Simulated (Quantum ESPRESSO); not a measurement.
# Electron–phonon coupling in Rb

Rb in the cubic space group Im3̄m; a = 5.555 Å. Computed with PBE in Quantum ESPRESSO: phonons by linear response on 4 × 4 × 4 wavevectors, at the computed lattice constants.

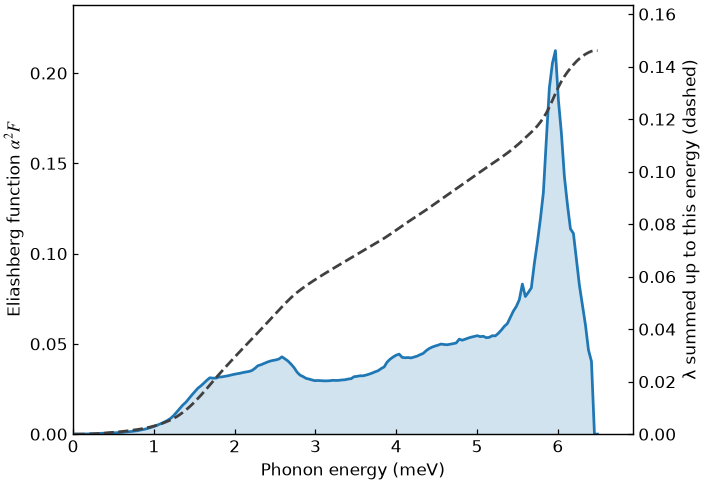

α²F counts the phonons at each energy, weighted by how strongly they scatter electrons at the Fermi level; λ is twice the integral of α²F(ω)/ω. The dashed line ends at λ = 0.15. Half of it comes from phonons under 3.8 meV, although α²F peaks at 6.0 meV: each phonon counts with one over its energy. The logarithmic mean of the phonon energies, weighted by the coupling, is 3.2 meV.

Measured cost of this study's runs, whether or not they are used above (PBE, Rb, 1 atom, k-mesh 12×12×12, cutoff 40 Ry, q-mesh 4×4×4), on shared hosts:

| program | run | hardware | wall time |
| --- | --- | --- | --- |
| Quantum ESPRESSO's ph.x | phonons by linear response | 4 MPI ranks of Arm Neoverse N1 | 55 min |
| Quantum ESPRESSO's matdyn.x | phonon density of states, Eliashberg function | 1 thread of Arm Neoverse N1 | 3.2 s |

Each time is that of one step. Some steps read the files of earlier runs, which need not all be listed here.

[This study's Quantum ESPRESSO runs used version 7.5.]
